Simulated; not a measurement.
Single-point calculation of WS2

- system: WS2 (slab, 3 atoms in the cell)
- method: DFT PBE, spin-orbit coupling, plane waves, PAW; levels and slopes on a dense k mesh at the converged density

The structure derives from an entry of the Crystallography Open Database. Figures and captions count atoms from 1; the log counts them from 0 in places.

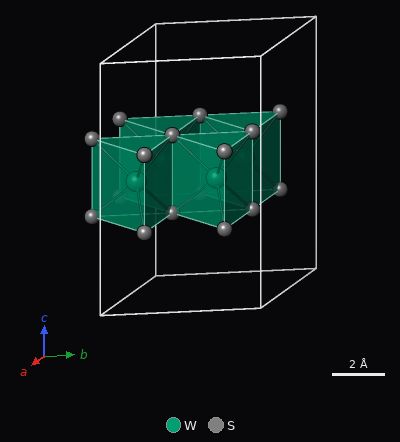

The input geometry (polyhedral view of the 2 × 2 repeat of the cell, with the vacuum cut short, seen slightly off an axis; polyhedra are completed across the faces of the cell).

Input:
```yaml
crystal:
  lattice:
    - [3.15800077, 0.0, 0.0]
    - [-1.57900038, 2.73490889, 0.0]
    - [0.0, 0.0, 16.13035531]
  atoms:
    - { symbol: W, position: [0.66666667, 0.33333333, 0.50116539] }
    - { symbol: S, position: [0.33333333, 0.66666667, 0.59703305] }
    - { symbol: S, position: [0.33333333, 0.66666667, 0.40296695] }
basis:
  ecutwfc: 420
kpoints:
  mp_grid: { grid: [24, 24, 1] }
hamiltonian:
  xc: pbe
scf:
  occupations: { method: gaussian, width: 0.05 }
output:
  forces: true
  eigenvalues: true
  eigenstates:
    nscf_kmesh: { grid: [42, 42, 1] }
    top_band: c12
    de_dk: true
    localisation: true
checkpoint:
  write: ck
  compress: false
  write_wavefunctions: false
  write_every: 100000
magnetization:
  noncollinear: true
  spin_orbit: true
```

Hardware: 1 thread of Arm Neoverse V1, 24 GiB of memory available, shared host.

Launch command:
```bash
dft run input.yaml --threads 1 --pin off --max-ram 3072MiB --backend cpu --events-out ev --progress --plain --runs-dir out
```

Log:
```
Engine: dft, aarch64-unknown-linux-gnu
Pseudopotentials: kind: paw_fr
Pseudopotential: W, paw_fr, valence charge 14, recommended cutoff 420 eV (normal), W.paw#standard-fr
Pseudopotential: S, paw_fr, valence charge 6, recommended cutoff 420 eV (normal), S.paw#standard-fr
Functional definition: PBE
  parameter kappa = 0.804
  parameter beta = 0.06672455060314922
  exchange = pbe_x(kappa = kappa, mu = beta*pi^2/3)
  correlation = pbe_c(beta = beta)
non-collinear run that drives no moment, with spin-orbit: no starting moment large enough to seed its density (crystal.atoms[].spin), no starting occupations that ask for one, no magnetisation constraint and no magnetic field, so the semilocal B_xc is pinned to zero
Crystal: 3 atoms, lattice volume = 139.315 Å³
Basis set: ecut = 420 eV, 2693 PW (Γ), exchange–correlation on 48×48×216 points (8 copies of the dense FFT grid, shifted against one another)
Bands: 34, of which v1, the nominal top of the filled ones, is band 26 counted from 1 (25 counted from 0)
Symmetry: 6 space group operations + 6 with time reversal
Magnetic group: BNS 156.50 (UNI 1280), of the structure as read, at distance tolerance 5.2e-5 Å
k-points: 61 of 576 (time reversal used)
Projection manifold: j_resolved (fully-relativistic pseudo-atomic orbitals)
Non-local potential: W, projectors of the file, l = 0: 3, l = 1: 4, l = 2: 4, l = 3: 2
Non-local potential: S, projectors of the file, l = 0: 2, l = 1: 4, l = 2: 4
PAW form: soft (Blöchl's): semilocal exchange-correlation on the pseudo side does not see the compensation charge
PAW one-centre angular grid: W, 590 points (default); XC on 64 Gauss nodes
PAW one-centre angular grid: S, 110 points (default); XC on 64 Gauss nodes
Initial density: superposition of atomic densities (neutral atoms: chi_scale 0, normalization atom)
Initial wavefunctions: pseudopotential atomic-orbital guess
Functional: x = pbe(κ = 0.804, μ = 0.2195149727645171), c = pbe(β = 0.06672455060314922)
SCF iter   1: F=—  HF=-12216.422997 eV  |F-HF|=—  |Δ(HF+E_count)|=         —  Δρ=2.91e-2  dr2=1.32e0  dr2_m=0.00e0 (ungated)  ethr=3.10e-3  |M|=0.00e0 ∫|m|=0.00e0 μB  |m|>n=0.0e0 m-floor=0.0e0 τ_xc=0.0e0  β_m=0.30  ⟨swp⟩=12.5  Hψ=14155  notcnv=0
preconditioner: auto → none  [insulator: Δε(μ)=1.654 eV  Ē_g=9.152 eV  σ=0.050 eV  W_gap=1.00  n_scr=10 (ndim 8)  ℏωp=13.3 eV  f_vac=0.581  D(μ)=0.00/eV (n_scr^D=0)  ε∞_Penn≈3.1]
SCF iter   2: F=—  HF=-12216.073566 eV  |F-HF|=—  |Δ(HF+E_count)|=   3.49e-1  Δρ=1.56e-2  dr2=2.73e-1  dr2_m=0.00e0 (ungated)  ethr=3.10e-3  |M|=0.00e0 ∫|m|=0.00e0 μB  |m|>n=0.0e0 m-floor=0.0e0 τ_xc=0.0e0  β_m=0.40  ⟨swp⟩=2.0  Hψ=3723  notcnv=0  defer=148
SCF iter   3: F=—  HF=-12216.047109 eV  |F-HF|=—  |Δ(HF+E_count)|=   2.65e-2  Δρ=8.52e-3  dr2=1.74e-1  dr2_m=0.00e0 (ungated)  ethr=1.05e-3  |M|=0.00e0 ∫|m|=0.00e0 μB  |m|>n=0.0e0 m-floor=0.0e0 τ_xc=0.0e0  β_m=0.35  ⟨swp⟩=3.0  Hψ=3407  notcnv=0  defer=148
SCF iter   4: F=—  HF=-12216.025707 eV  |F-HF|=—  |Δ(HF+E_count)|=   2.14e-2  Δρ=5.20e-3  dr2=2.99e-2  dr2_m=0.00e0 (ungated)  ethr=6.68e-4  |M|=0.00e0 ∫|m|=0.00e0 μB  |m|>n=0.0e0 m-floor=0.0e0 τ_xc=0.0e0  β_m=0.41  ⟨swp⟩=2.9  Hψ=3220  notcnv=0  defer=150
SCF iter   5: F=—  HF=-12216.024106 eV  |F-HF|=—  |Δ(HF+E_count)|=   1.60e-3  Δρ=1.50e-3  dr2=7.81e-3  dr2_m=0.00e0 (ungated)  ethr=1.15e-4  |M|=0.00e0 ∫|m|=0.00e0 μB  |m|>n=0.0e0 m-floor=0.0e0 τ_xc=0.0e0  β_m=0.31  ⟨swp⟩=2.2  Hψ=3403  notcnv=0  defer=151
SCF iter   6: F=—  HF=-12216.023336 eV  |F-HF|=—  |Δ(HF+E_count)|=   7.70e-4  Δρ=5.33e-4  dr2=2.17e-4  dr2_m=0.00e0 (ungated)  ethr=3.00e-5  |M|=0.00e0 ∫|m|=0.00e0 μB  |m|>n=0.0e0 m-floor=0.0e0 τ_xc=0.0e0  β_m=0.38  ⟨swp⟩=2.0  Hψ=2634  notcnv=0  defer=151
SCF iter   7: F=—  HF=-12216.023364 eV  |F-HF|=—  |Δ(HF+E_count)|=   2.75e-5  Δρ=2.18e-4  dr2=3.46e-5  dr2_m=0.00e0 (ungated)  ethr=8.35e-7  |M|=0.00e0 ∫|m|=0.00e0 μB  |m|>n=0.0e0 m-floor=0.0e0 τ_xc=0.0e0  β_m=0.50  ⟨swp⟩=2.5  Hψ=3467  notcnv=0  defer=151
SCF iter   8: F=—  HF=-12216.023364 eV  |F-HF|=—  |Δ(HF+E_count)|=   2.59e-8  Δρ=4.53e-5  dr2=1.37e-6  dr2_m=0.00e0 (ungated)  ethr=1.33e-7  |M|=0.00e0 ∫|m|=0.00e0 μB  |m|>n=0.0e0 m-floor=0.0e0 τ_xc=0.0e0  β_m=0.59  ⟨swp⟩=2.6  Hψ=3468  notcnv=0  defer=151
SCF iter   9: F=—  HF=-12216.023357 eV  |F-HF|=—  |Δ(HF+E_count)|=   6.84e-6  Δρ=1.09e-5  dr2=1.25e-7  dr2_m=0.00e0 (ungated)  ethr=5.27e-9  |M|=0.00e0 ∫|m|=0.00e0 μB  |m|>n=0.0e0 m-floor=0.0e0 τ_xc=0.0e0  β_m=0.56  ⟨swp⟩=2.8  Hψ=3967  notcnv=0  defer=151
SCF iter  10: F=—  HF=-12216.023357 eV  |F-HF|=—  |Δ(HF+E_count)|=   2.15e-9  Δρ=3.19e-6  dr2=7.84e-9  dr2_m=0.00e0 (ungated)  ethr=4.82e-10  |M|=0.00e0 ∫|m|=0.00e0 μB  |m|>n=0.0e0 m-floor=0.0e0 τ_xc=0.0e0  β_m=0.63  ⟨swp⟩=2.3  Hψ=3215  notcnv=0  defer=151
SCF iter  11: F=—  HF=-12216.023357 eV  |F-HF|=—  |Δ(HF+E_count)|=   1.81e-9  Δρ=4.98e-7  dr2=2.89e-10  dr2_m=0.00e0 (ungated)  ethr=3.02e-11  |M|=0.00e0 ∫|m|=0.00e0 μB  |m|>n=0.0e0 m-floor=0.0e0 τ_xc=0.0e0  β_m=0.64  ⟨swp⟩=2.3  Hψ=3442  notcnv=0  defer=151
SCF iter  12: F=-12216.023357 eV  HF=-12216.023357 eV  |F-HF|=7.28e-12  |Δ(HF+E_count)|=  1.38e-10  Δρ=1.02e-7  dr2=7.90e-12  dr2_m=0.00e0 (ungated)  ethr=1.00e-12  |M|=0.00e0 ∫|m|=0.00e0 μB  |m|>n=0.0e0 m-floor=0.0e0 τ_xc=0.0e0  ⟨swp⟩=15.0  Hψ=14747  notcnv=0
SCF 1 converged in 12 iterations: F = -12216.023357 eV  dr2 = 7.90e-12
  greatest PAW one-centre occupation: 1.000 electrons in one spin orbital (limit 2), on the W atom at site 0 (counted from 0), in its partial waves of l = 0
```

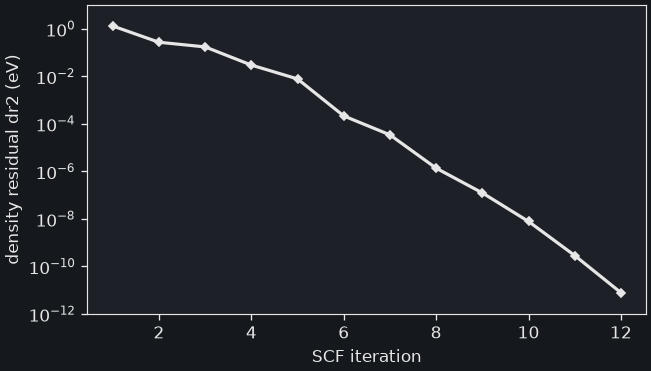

Convergence of the self-consistent field: density residual dr2 against the SCF iteration. The residual falls at every step.

```
NSCF: frozen V_eff on 169 k-points
SCF converged after 12 iterations
Magnetization: |M| = 0.0000 μB,  M = (+0.0000, +0.0000, +0.0000) μB
Absolute magnetization: 0.0000 μB (∫|m|)
  site 0: m = (+0.0000, +0.0000, +0.0000) μB, |m| = 0.0000 μB  (R = 0.99 Å)
  site 1: m = (+0.0000, +0.0000, +0.0000) μB, |m| = 0.0000 μB  (R = 0.99 Å)
  site 2: m = (+0.0000, +0.0000, +0.0000) μB, |m| = 0.0000 μB  (R = 1.00 Å)
Free energy (F): -12216.023357 eV
Harris-Foulkes:  -12216.023357 eV  (|F-HF|=7.28e-12)
Internal energy: -12216.023357 eV  (E = F + TS)
E sigma→0 (E₀):  -12216.023357 eV
Fermi energy:    1.748098 eV
--- Per-component energies (eV) ---
  E_band       = -458.915373
  E_kinetic    = 667.090020
  E_local      = -11645.295376  (includes V_loc(G=0)·N_el)
  E_nonlocal   = 52.460756
  E_hartree    = 5507.958982
  E_xc         = -462.148054
  E_vxc        = -415.292051  (∫ρ·V_xc dr)
  E_paw        = -9783.827546  (= ΣΔE_a)
  E_vpaw       = -133.796625  (= ΣTr[D̂ρ^β])
  E_aug_tail   = -0.000064  (compensation charges beyond the density's cutoff)
  E_ewald      = 3447.737926
  E_smearing   = -0.000000  (= −TS)
  E_closure    = -0.000000  (closes the sum)
  Σ components = -12216.023357   (vs F -12216.023357, Δ=0.00e0)
--- Forces (eV/Å), atoms counted from 1 ---
  atom   1  W     -0.00000000    -0.00000000    -0.62779269
  atom   2  S      0.00000000     0.00000000     0.64659990
  atom   3  S     -0.00000000     0.00000000    -0.01880732
  max |Σ_I F_I| component: 1.20e-7 eV/Å
--- Band table (eV; the first three rows and the last of 61) ---
  k-point 0: bands = ["-73.0399", "-73.0399", "-44.4477", "-44.4477", "-34.7392", "-34.7392", "-34.5740", "-34.5740", "-14.1580", "-14.1580", "-12.4786", "-12.4786", "-5.7266", "-5.7266", "-2.3119", "-2.3119", "-2.0467", "-2.0467", "-1.4557", "-1.4557", "-1.0003", "-1.0003", "-0.7817", "-0.7817", "0.6591", "0.6591", "3.5745", "3.5745", "3.6184", "3.6184", "3.9306", "3.9306", "3.9324", "3.9324"]
  k-point 1: bands = ["-73.0396", "-73.0396", "-44.4490", "-44.4489", "-34.7401", "-34.7396", "-34.5791", "-34.5791", "-14.1293", "-14.1273", "-12.4679", "-12.4676", "-5.6915", "-5.6907", "-2.3475", "-2.3470", "-2.0670", "-2.0596", "-1.5922", "-1.5710", "-0.9962", "-0.9833", "-0.7664", "-0.7610", "0.6436", "0.6497", "3.5323", "3.5681", "3.6002", "3.6303", "3.8604", "3.8794", "3.9245", "3.9378"]
  k-point 2: bands = ["-73.0387", "-73.0387", "-44.4525", "-44.4523", "-34.7426", "-34.7414", "-34.5937", "-34.5936", "-14.0422", "-14.0382", "-12.4358", "-12.4354", "-5.5878", "-5.5861", "-2.5190", "-2.5162", "-2.0481", "-2.0282", "-1.8531", "-1.8254", "-1.0851", "-1.0833", "-0.7013", "-0.6862", "0.5970", "0.6077", "3.3803", "3.4464", "3.5731", "3.6404", "3.7483", "3.7732", "3.9791", "4.0053"]
  k-point 60: bands = ["-73.0185", "-73.0185", "-44.5312", "-44.5212", "-34.9269", "-34.8743", "-34.7856", "-34.7679", "-11.7582", "-11.5778", "-11.5407", "-11.4827", "-5.1857", "-5.1332", "-4.7245", "-4.6856", "-4.0490", "-3.7035", "-3.2817", "-3.1679", "-2.5727", "-2.5214", "-1.7283", "-1.6590", "0.5048", "0.9275", "2.5687", "2.6006", "4.0452", "4.0765", "4.6959", "5.1038", "6.3042", "6.5791"]
```

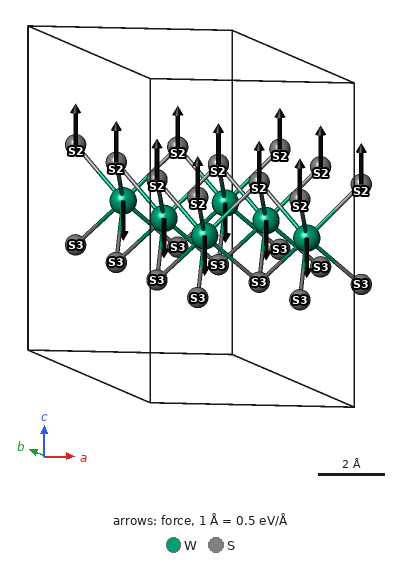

Forces on the atoms as black arrows (ball-and-stick view of the 2 × 3 repeat of the cell, with the vacuum cut short, seen slightly off an axis; bonded neighbours outside the cell are drawn too; atoms are numbered from 1 in the order of the input); the smallest are left out. The largest act on S2 (0.65 eV/Å); W1 (0.63 eV/Å). The geometry is not a stationary point of this energy.

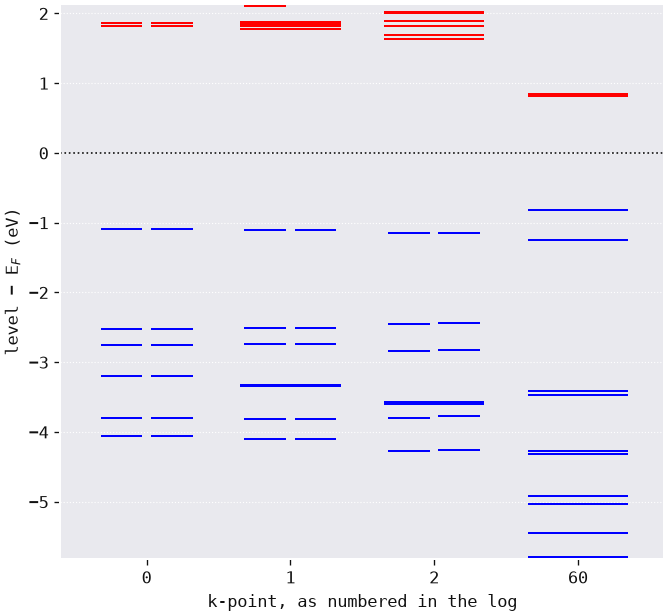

Kohn–Sham levels near the Fermi level (dotted) at the few k-points that the log prints; levels within 0.02 eV of each other stand side by side. Among these points the highest filled and lowest empty levels are 1.64 eV apart, which is the gap on the mesh.

Summary:

```csv
quantity,value
outcome,converged
electrons treated,26
free energy,−12216.0234 eV
Fermi energy,1.748 eV
gap on the k-point mesh,1.64 eV
net moment of the cell,0.00 μB
integrated absolute moment,0.00 μB
largest force (length of the vector),0.647 eV/Å
wall time,6.9 min
peak memory,1.1 GiB
```
